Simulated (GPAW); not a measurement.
**Ba2HN: what the settings do to the optical spectrum**

Settings are changed, step by step, from a base run on Ba2HN.

Method: DFT, LDA, plane-wave PAW (GPAW data sets), scalar-relativistic, RPA, optical limit, in GPAW 26.7.0.

## (1) Starting point

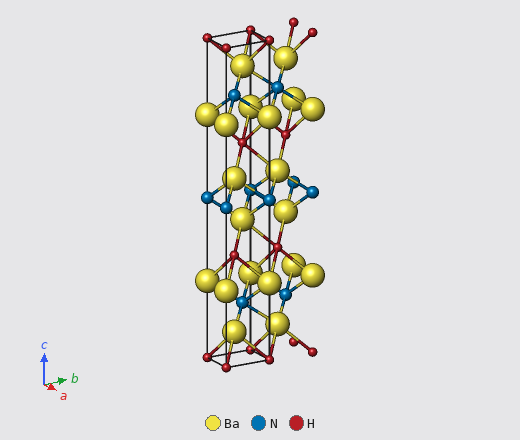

Start, viewed slightly off an axis; barium yellow, nitrogen blue, hydrogen red. 1×2×1 cells are drawn. This picture shows the conventional cell, with its axes. Bonds to atoms that aren't drawn are left out. Some periodic images of atoms are drawn too.

Coordinates:

```cif
data_structure
_symmetry_space_group_name_H-M 'R-3m:H'
_symmetry_Int_Tables_number 166
_cell_length_a 4.0260
_cell_length_b 4.0260
_cell_length_c 20.4930
_cell_angle_alpha 90.000
_cell_angle_beta 90.000
_cell_angle_gamma 120.000
_cell_volume 287.66
loop_
_atom_site_label
_atom_site_type_symbol
_atom_site_symmetry_multiplicity
_atom_site_Wyckoff_symbol
_atom_site_fract_x
_atom_site_fract_y
_atom_site_fract_z
_atom_site_occupancy
Ba1 Ba 6 c 0.00000 0.00000 0.75996 1
N1 N 3 b 0.66667 0.33333 0.83333 1
H1 H 3 a 0.00000 0.00000 0.00000 1
```

## (2) Ground state

First the ground state: is it a metal or has it a gap?

This step: DFT, LDA, plane-wave PAW (GPAW data sets), scalar-relativistic, ground state (GPAW 26.7.0).

Input file gs.py:

```python
from ase import Atoms
from ase.dft.bandgap import bandgap
from gpaw import GPAW, PW, FermiDirac

atoms = Atoms(['Ba', 'Ba', 'N', 'H'],
              cell=[[2.013000000018, 1.162206091889, 6.831000000000],
                    [-2.013000000018, 1.162206091889, 6.831000000000],
                    [0.000000000000, -2.324412183779, 6.831000000000]],
              scaled_positions=[[0.759960000000, 0.759960000000, 0.759960000000],
                                [0.240040000000, 0.240040000000, 0.240040000000],
                                [0.500000000000, 0.500000000000, 0.500000000000],
                                [0.000000000000, 0.000000000000, 0.000000000000]],
              pbc=[True, True, True])
atoms.calc = GPAW(mode=PW(500), xc='LDA', kpts={'size': (7, 7, 7), 'gamma': True},
                  occupations=FermiDirac(0.05), maxiter=150, txt='gs.txt')
print('energy (eV)', atoms.get_potential_energy())
print('Fermi level (eV)', atoms.calc.get_fermi_level())
print('valence electrons', atoms.calc.get_number_of_electrons())
print('gap (eV)', bandgap(atoms.calc, output=None)[0])
print('direct gap (eV)', bandgap(atoms.calc, direct=True, output=None)[0])
atoms.calc.write('gs.gpw')
```

Launch:

```
> OMP_NUM_THREADS=1 python gs.py
```

Numbers of over 12 decimals in the logs are rounded to 6 here.

The program printed:

```text
__  _  _
 | _ |_)|_||  |
 |__||  | ||/\| - 26.7.0

Versions:
  Python: 3.12.14
  ASE:    3.29.0
  Numpy:  2.5.5
  Scipy:  1.18.1
  Libxc:  7.0.0

Input parameters:
  mode=PW(ecut=500.0),
  kpts=MonkhorstPack(size=(7, 7, 7), gamma=True),
  maxiter=150,
  occupations=Occupations(name='fermi-dirac', width=0.05, fixmagmom=False),
  xc=XC(name='LDA')

Diagonalizing LCAO Hamiltonian
Converting LCAO to pw mode

       Ba

[...]
|         13 |         9.523 |     0.000 |
|         14 |         9.567 |     0.000 |

Gap: 1.074 eV
Transition (v -> c):
  (s=0, k=27, n=12, [0.43, 0.14, -0.29]) -> (s=0, k=40, n=13, [0.43, 0.43, 0.00])
Direct/indirect transitions are different
Direct gap: 1.250 eV
Transition at: (s=0, k=39, n=12, [0.43, 0.43, -0.14])

--- standard output ---
energy (eV) -18.735391
Fermi level (eV) 6.845293
valence electrons 26.0
gap (eV) 1.074267
direct gap (eV) 1.250041
[key lines of the parts left out:]
Converged in 12 steps
Free energy:     -18.735393
dipole moment: (0.000000, 0.000000, -10.096815)  # |e|*Ang
```

Wall time 91 s (1 thread of Arm Neoverse V1, shared host); peak memory 0.22 GiB.

This step gave:

| Quantity | Value |
| --- | --- |
| energy | -18.74 eV |
| Fermi energy | 6.845 eV |
| gap on the k-mesh | 1.074 eV |
| direct gap on the mesh | 1.250 eV |
| electrons | 26 |

There is a gap, 1.07 eV on this mesh (points off the mesh can give less), so no carriers' term is needed.

## (3) Bands for the response

The response needs many more empty bands than the density does.

This step: DFT, LDA, plane-wave PAW (GPAW data sets), scalar-relativistic, bands at fixed density (GPAW 26.7.0).

Input file nscf.py:

```python
from ase.dft.bandgap import bandgap
from gpaw import GPAW, FermiDirac

calc = GPAW('gs.gpw').fixed_density(kpts={'size': (10, 10, 10), 'gamma': True}, nbands=65, convergence={'bands': 59},
                                    occupations=FermiDirac(0.001), txt='nscf.txt')
print('gap (eV)', bandgap(calc, output=None)[0])
print('direct gap (eV)', bandgap(calc, direct=True, output=None)[0])
print('top band over the Fermi level (eV)', min(calc.get_eigenvalues(kpt=k)[58] for k in range(len(calc.get_ibz_k_points()))) - calc.get_fermi_level())
calc.write('full.gpw', mode='all')
```

Launch:

```
> OMP_NUM_THREADS=1 python nscf.py
```

The program printed:

```text
Diagonalizing LCAO Hamiltonian
Converting LCAO to pw mode
convergence criteria:
- Maximum integral of absolute [eigenst]ate change: 4e-08 eV^2 / valence electron
maximum number of iterations: 150

SCF iterations
|iter     |      energy | eigst |  dens |
|iter:   1||             | +3.76 |       |
|iter:   2||             | +2.51 |       |
|iter:   3||             | +1.41 |       |
[...]
|iter:  14||             | -6.93 |       |
|iter:  15||             | -7.29 |       |
|iter:  16||             | -7.57c|       |
SCF steps: 16
  __  _  _
 | _ |_)|_||  |
 |__||  | ||/\| - 26.7.0

Versions:
  Python: 3.12.14
  ASE:    3.29.0
  Numpy:  2.5.5
  Scipy:  1.18.1
  Libxc:  7.0.0

Input parameters:
  mode=PW(ecut=500.0),
  convergence={'bands': 59},
  gpts=array([40, 40, 40]),
  kpts=MonkhorstPack(size=(10, 10, 10), gamma=True),
  maxiter=150,
  nbands=65,
  occupations=Occupations(name='fermi-dirac', width=0.001, fixmagmom=False),
  parallel={},
  xc=XC(name='LDA')

--- standard output ---
gap (eV) 0.955762
direct gap (eV) 1.272499
top band over the Fermi level (eV) 26.620589
```

It took 19 min on 1 thread; peak memory 0.61 GiB.

Read-outs, printed or worked out from the files:

```
gap on the k-mesh      : 0.9558 eV
direct gap on the mesh : 1.272 eV
```

## (4) Dielectric function, RPA

Local fields let the induced charge screen the field inside the cell, which as a rule lowers ε, most along directions where the density is uneven.

This step: DFT, LDA, plane-wave PAW (GPAW data sets), scalar-relativistic, RPA, optical limit (GPAW 26.7.0).

Input file df.py:

```python
from gpaw.response.df import DielectricFunction

df = DielectricFunction('full.gpw', frequencies={'type': 'nonlinear', 'domega0': 0.03, 'omega2': 8},
                        ecut=30,
                        eta=0.1,
                        nbands=59,
                        txt='df.txt')
for direction in ['x', 'z']:
    df.get_dielectric_function(xc='RPA', direction=direction, filename=f'df_{direction}.csv')
```

Launch:

```
> OMP_NUM_THREADS=1 python df.py
```

The program printed:

```text
Using integrator: PointIntegrator
NonLinearFrequencyDescriptor(from 0.000 to 58.017 eV, 484 points)
Nonperiodic BCs:  [False False False]
Using integrator: PointIntegrator
NonLinearFrequencyDescriptor(from 0.000 to 58.017 eV, 484 points)
Nonperiodic BCs:  [False False False]

Calculating chi0 body with:
    Ground state adapter containing:
    Number of spins: 1
    Number of kpoints: 1000
    Number of irreducible kpoints: 116
    Number of completely occupied states: 13
    Number of partially occupied states: 13

    Linear response parametrization:
    q_c: [0.0, 0.0, 0.0]
[...]
Calculating chi0 optical extensions with:
    Ground state adapter containing:
    Number of spins: 1
    Number of kpoints: 1000
    Number of irreducible kpoints: 116
    Number of completely occupied states: 13
    Number of partially occupied states: 13

    Linear response parametrization:
    Number of frequency points: 484
    Planewave cutoff: 30.0
    Number of bands: 59
    Number of planewaves: 37
    Broadening (eta): 0.1
Integrating chi0 head and wings.

Symmetries of q_c:
    Direct symmetries (Uq -> q): 12
    Indirect symmetries (TUq -> q): 0
In total 12 allowed symmetries.

116 groups of equivalent kpoints. 88.4% reduction.

Integral kind: spectral function wings
```

Run time: 3.3 min. Hardware: 1 thread; peak memory 0.4 GiB.

Read-outs, printed or worked out from the files:

* electronic dielectric constant ε∞, mean over x, y and z (by symmetry where fewer were run): 6.925

The Im ε has structure finer than the step of the table below, so its rows give means over 2 eV, whole bins alone (the curve runs from 0 to 26.6 eV). Peaks (eV: height): E ∥ x 3.0: 7.11, 3.5: 6.02, 4.8: 6.03, 13.7: 1.54; E ∥ z 2.3: 7.57, 6.2: 5.08, 6.9: 4.82, 21.6: 1.49.

Sum at mesh points, not converged in k; values under the direct gap are tails of Lorentzian lines. The Im ε by photon energy; means over each step:

```csv
photon energy (eV),E ∥ x,E ∥ z
2,3.96,3.68
4,5.40,3.67
6,3.89,3.96
8,2.57,3.11
10,1.12,0.931
12,0.705,0.570
14,1.24,1.09
16,1.25,1.08
18,1.05,1.05
20,1.05,1.13
22,1.23,1.29
24,0.663,0.670
```

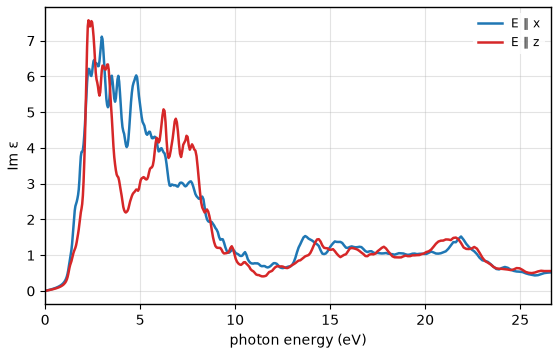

Im ε against photon energy.

## (5) Fewer bands

The geometry of step 4 again, with the band count changed.

How many empty bands does the window need?

df.py: that of step 4 with these lines changed.

```diff
@@ -5,5 +5,5 @@
                         eta=0.1,
-                        nbands=59,
+                        nbands=28,
                         txt='df.txt')
-for direction in ['x', 'z']:
+for direction in ['x']:
     df.get_dielectric_function(xc='RPA', direction=direction, filename=f'df_{direction}.csv')
```

Launch:

```
> OMP_NUM_THREADS=1 python df.py
```

The program printed:

```text
Using integrator: PointIntegrator
NonLinearFrequencyDescriptor(from 0.000 to 39.955 eV, 435 points)
Nonperiodic BCs:  [False False False]
Using integrator: PointIntegrator
NonLinearFrequencyDescriptor(from 0.000 to 39.955 eV, 435 points)
Nonperiodic BCs:  [False False False]

Calculating chi0 body with:
    Ground state adapter containing:
    Number of spins: 1
    Number of kpoints: 1000
    Number of irreducible kpoints: 116
    Number of completely occupied states: 13
    Number of partially occupied states: 13

    Linear response parametrization:
    q_c: [0.0, 0.0, 0.0]
[...]
Calculating chi0 optical extensions with:
    Ground state adapter containing:
    Number of spins: 1
    Number of kpoints: 1000
    Number of irreducible kpoints: 116
    Number of completely occupied states: 13
    Number of partially occupied states: 13

    Linear response parametrization:
    Number of frequency points: 435
    Planewave cutoff: 30.0
    Number of bands: 28
    Number of planewaves: 37
    Broadening (eta): 0.1
Integrating chi0 head and wings.

Symmetries of q_c:
    Direct symmetries (Uq -> q): 12
    Indirect symmetries (TUq -> q): 0
In total 12 allowed symmetries.

116 groups of equivalent kpoints. 88.4% reduction.

Integral kind: spectral function wings
```

The job ended after 82 s (1 thread; peak memory 0.38 GiB).

Read-outs, printed or worked out from the files:

| Property | Result |
| --- | --- |
| electronic dielectric constant ε∞ along x | 7.084 |

The runs together. The Im ε by photon energy; read off at these points:

```csv
photon energy (eV),base run,fewer bands
0.0,0,0
2.0,4.01,3.96
3.0,7.07,7.11
3.5,6.02,6.04
4.0,5.01,5.04
4.8,6.02,6.05
6.0,3.91,3.99
8.0,2.63,2.77
10.0,1.08,1.18
12.0,0.766,-
13.7,1.53,-
14.0,1.43,-
16.0,1.22,-
18.0,1.05,-
20.0,1.04,-
22.0,1.45,-
24.0,0.632,-
26.0,0.453,-
```

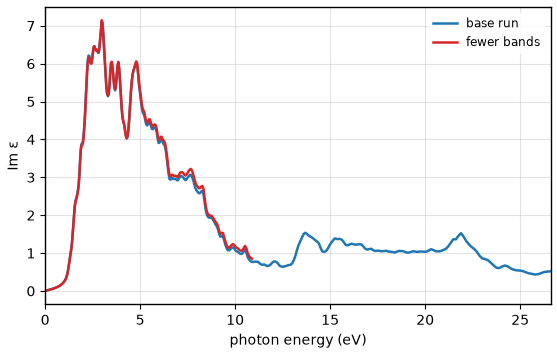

Im ε against photon energy.

ε∞ along x goes from 7.16 to 7.08, at about the same cost with the bands' step included (this step alone took 82 s, against 3.3 min). The two runs hold different numbers of directions, so their times don't compare closely.

## (6) Broadening, 0.02 eV

The broadening is typed; it stands in for lifetimes and for the finite mesh, and it sets peak heights.

df.py: that of step 5 with these lines changed.

```diff
@@ -4,4 +4,4 @@
                         ecut=30,
-                        eta=0.1,
-                        nbands=28,
+                        eta=0.02,
+                        nbands=59,
                         txt='df.txt')
```

Launch:

```
> OMP_NUM_THREADS=1 python df.py
```

The program printed:

```text
Using integrator: PointIntegrator
NonLinearFrequencyDescriptor(from 0.000 to 58.017 eV, 484 points)
Nonperiodic BCs:  [False False False]
Using integrator: PointIntegrator
NonLinearFrequencyDescriptor(from 0.000 to 58.017 eV, 484 points)
Nonperiodic BCs:  [False False False]

Calculating chi0 body with:
    Ground state adapter containing:
    Number of spins: 1
    Number of kpoints: 1000
    Number of irreducible kpoints: 116
    Number of completely occupied states: 13
    Number of partially occupied states: 13

    Linear response parametrization:
    q_c: [0.0, 0.0, 0.0]
[...]
Calculating chi0 optical extensions with:
    Ground state adapter containing:
    Number of spins: 1
    Number of kpoints: 1000
    Number of irreducible kpoints: 116
    Number of completely occupied states: 13
    Number of partially occupied states: 13

    Linear response parametrization:
    Number of frequency points: 484
    Planewave cutoff: 30.0
    Number of bands: 59
    Number of planewaves: 37
    Broadening (eta): 0.02
Integrating chi0 head and wings.

Symmetries of q_c:
    Direct symmetries (Uq -> q): 12
    Indirect symmetries (TUq -> q): 0
In total 12 allowed symmetries.

116 groups of equivalent kpoints. 88.4% reduction.

Integral kind: spectral function wings
```

Run time: 3.3 min. Hardware: 1 thread; peak memory 0.4 GiB.

This step gave:

- electronic dielectric constant ε∞ along x: 7.170

The Im ε has structure finer than the step of the table below, so its rows give means over 2 eV, whole bins alone (the curve runs from 0 to 26.6 eV). Peaks (eV: height): base run 3.0: 7.11, 3.5: 6.02, 4.8: 6.03, 13.7: 1.54; broadening, 0.02 eV 2.3: 7.63, 2.5: 7.64, 2.7: 7.61, 3.0: 9.51, 3.5: 7.48, 3.8: 7.93, 4.8: 7.18.

The runs together. The Im ε by photon energy; means over each step:

```csv
photon energy (eV),base run,"broadening, 0.02 eV"
2,3.96,4.11
4,5.40,5.54
6,3.89,3.90
8,2.57,2.60
10,1.12,1.09
12,0.705,0.667
14,1.24,1.25
16,1.25,1.27
18,1.05,1.05
20,1.05,1.05
22,1.23,1.26
24,0.663,0.655
```

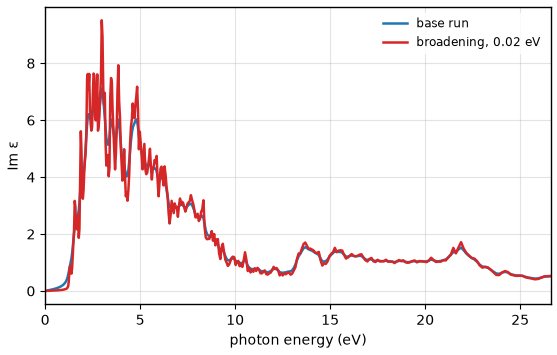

Im ε, plotted against photon energy.

ε∞ along x hardly moves (7.164 to 7.170), at about the same cost with the bands' step included (this step alone took 3.3 min, against 3.3 min). The two runs hold different numbers of directions, so their times don't compare closely.

## (7) Another setting tried

In this try the input is made faulty on purpose, to show what that does.

df.py: that of step 6 with these lines changed.

```diff
@@ -3,4 +3,4 @@
 df = DielectricFunction('full.gpw', frequencies={'type': 'nonlinear', 'domega0': 0.03, 'omega2': 8},
-                        ecut=30,
-                        eta=0.02,
+                        ecut=1,
+                        eta=0.1,
                         nbands=59,
```

Launch:

```
> OMP_NUM_THREADS=1 python df.py
```

The program printed:

```text
Using integrator: PointIntegrator
NonLinearFrequencyDescriptor(from 0.000 to 58.017 eV, 484 points)
Nonperiodic BCs:  [False False False]
Using integrator: PointIntegrator
NonLinearFrequencyDescriptor(from 0.000 to 58.017 eV, 484 points)
Nonperiodic BCs:  [False False False]

Calculating chi0 body with:
    Ground state adapter containing:
    Number of spins: 1
    Number of kpoints: 1000
    Number of irreducible kpoints: 116
    Number of completely occupied states: 13
    Number of partially occupied states: 13

    Linear response parametrization:
    q_c: [0.0, 0.0, 0.0]
    Number of frequency points: 484
    Planewave cutoff: 1.0
    Number of bands: 59
    Number of planewaves: 1
    Broadening (eta): 0.1

Integrating chi0 body.

Symmetries of q_c:
    Direct symmetries (Uq -> q): 12
    Indirect symmetries (TUq -> q): 0
In total 12 allowed symmetries.

116 groups of equivalent kpoints. 88.4% reduction.

Integral kind: spectral function

Calculating chi0 optical extensions with:
    Ground state adapter containing:
    Number of spins: 1
    Number of kpoints: 1000
    Number of irreducible kpoints: 116
    Number of completely occupied states: 13
    Number of partially occupied states: 13

    Linear response parametrization:
    Number of frequency points: 484
    Planewave cutoff: 1.0
    Number of bands: 59
    Number of planewaves: 1
    Broadening (eta): 0.1
Integrating chi0 head and wings.

Symmetries of q_c:
    Direct symmetries (Uq -> q): 12
    Indirect symmetries (TUq -> q): 0
In total 12 allowed symmetries.

116 groups of equivalent kpoints. 88.4% reduction.

Integral kind: spectral function wings
```

The job ended after 3.4 min (1 thread; peak memory 0.39 GiB).

The run finished. A setting was moved off its sound value on purpose, so it serves as a test and not as the result.

The fault put into the input: a local-field cutoff so low that hardly any G vector is left.

The base run's input doesn't have this fault.

ε∞ along x goes from 7.16 to 7.88, at about the same cost with the bands' step included (this step alone took 3.4 min, against 3.3 min).

The Im ε has structure finer than the step of the table below, so its rows give means over 1 eV, whole bins alone (the curve runs from 0 to 26.6 eV). Peaks (eV: height): sound run 3.0: 7.11, 3.5: 6.02, 4.8: 6.03, 13.7: 1.54; this run 3.0: 7.63, 3.5: 6.48, 4.7: 6.69, 13.6: 3.10.

The runs together. The Im ε by photon energy; means over each step:

```csv
photon energy (eV),sound run,this run
1,0.472,0.571
2,4.27,4.94
3,6.16,6.66
4,5.03,5.51
5,5.16,5.61
6,3.99,4.23
7,2.97,3.11
8,2.70,2.75
9,1.68,1.69
10,1.07,1.07
11,0.802,0.812
12,0.704,0.953
13,0.868,1.64
14,1.40,2.47
15,1.22,2.19
16,1.25,2.02
17,1.13,1.84
18,1.04,1.87
19,1.04,1.96
20,1.05,1.49
21,1.14,0.931
22,1.36,0.510
23,0.908,0.370
24,0.643,0.338
25,0.529,0.295
26,0.468,0.289
```

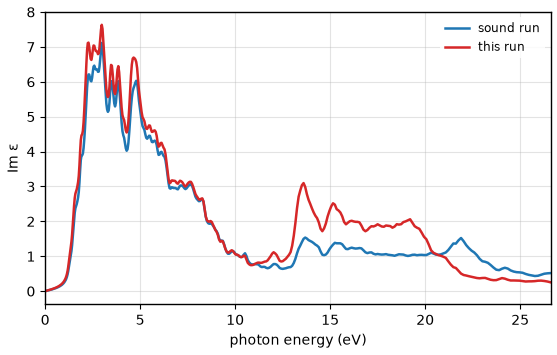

Im ε against photon energy.

## (8) Long-range kernel, α = 0.1 with scissors of 0.5 eV

A model kernel that shifts strength to the edge, as excitons do.

This step: DFT, LDA, plane-wave PAW (GPAW data sets), scalar-relativistic, linear-response TDDFT with the long-range kernel, α = 0.1, optical limit (GPAW 26.7.0).

Input file df.py:

```python
from gpaw.response.df import DielectricFunction

df = DielectricFunction('full.gpw', frequencies={'type': 'nonlinear', 'domega0': 0.03, 'omega2': 8},
                        ecut=30,
                        eta=0.1,
                        nbands=59,
                        eshift=0.5,
                        txt='df.txt')
for direction in ['x']:
    df.get_dielectric_function(xc='LR0.1', direction=direction, filename=f'df_{direction}.csv')
```

Launch:

```
> OMP_NUM_THREADS=1 python df.py
```

The program printed:

```text
Using integrator: PointIntegrator
NonLinearFrequencyDescriptor(from 0.000 to 58.017 eV, 484 points)
Nonperiodic BCs:  [False False False]
Using integrator: PointIntegrator
NonLinearFrequencyDescriptor(from 0.000 to 58.017 eV, 484 points)
Nonperiodic BCs:  [False False False]

Calculating chi0 body with:
    Ground state adapter containing:
    Number of spins: 1
    Number of kpoints: 1000
    Number of irreducible kpoints: 116
    Number of completely occupied states: 13
    Number of partially occupied states: 13

    Linear response parametrization:
    q_c: [0.0, 0.0, 0.0]
[...]
Calculating chi0 optical extensions with:
    Ground state adapter containing:
    Number of spins: 1
    Number of kpoints: 1000
    Number of irreducible kpoints: 116
    Number of completely occupied states: 13
    Number of partially occupied states: 13

    Linear response parametrization:
    Number of frequency points: 484
    Planewave cutoff: 30.0
    Number of bands: 59
    Number of planewaves: 37
    Broadening (eta): 0.1
Integrating chi0 head and wings.

Symmetries of q_c:
    Direct symmetries (Uq -> q): 12
    Indirect symmetries (TUq -> q): 0
In total 12 allowed symmetries.

116 groups of equivalent kpoints. 88.4% reduction.

Integral kind: spectral function wings
```

Wall time 3.5 min (1 thread); peak memory 0.41 GiB.

Read-outs, printed or worked out from the files:

```
electronic dielectric constant ε∞ along x : 6.677
main peak of Im epsilon, first axis       : 3.474 eV
```

The Im ε has structure finer than the step of the table below, so its rows give means over 2 eV, whole bins alone (the curve runs from 0 to 26.6 eV). Peaks (eV: height): base run 3.0: 7.11, 3.5: 6.02, 4.8: 6.03, 13.7: 1.54; long-range kernel, α = 0.1 with scissors of 0.5 eV 3.5: 7.53, 4.0: 6.30, 5.3: 6.15.

The runs together. The Im ε by photon energy; means over each step:

```csv
photon energy (eV),base run,"long-range kernel, α = 0.1 with scissors of 0.5 eV"
2,3.96,2.70
4,5.40,5.88
6,3.89,4.60
8,2.57,2.81
10,1.12,1.36
12,0.705,0.753
14,1.24,1.14
16,1.25,1.24
18,1.05,1.09
20,1.05,1.05
22,1.23,1.25
24,0.663,0.767
```

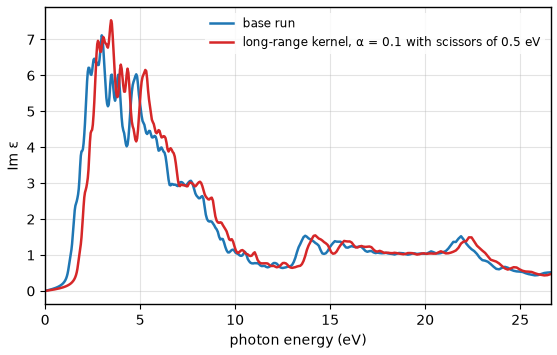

Im ε against photon energy.

ε∞ along x goes from 7.16 to 6.68, at about the same cost with the bands' step included (this step alone took 3.5 min, against 3.3 min). Kernel and scissors change together here, so their effects are mixed. The two runs hold different numbers of directions, so their times don't compare closely.

(Continued in part 2 of 2.)

[Machine, clock and banner lines and Python warnings are left out of the logs.]

[Logs are printed without paths, hosts, clocks, repeated set-up lines and the standing remarks that a program may print on its own settings, such as how far it seeks lower states.]

[Hosts, paths, dates, database ids (printed as entryN), source tags and the programs' standing remarks are cut or masked in the printed files.]
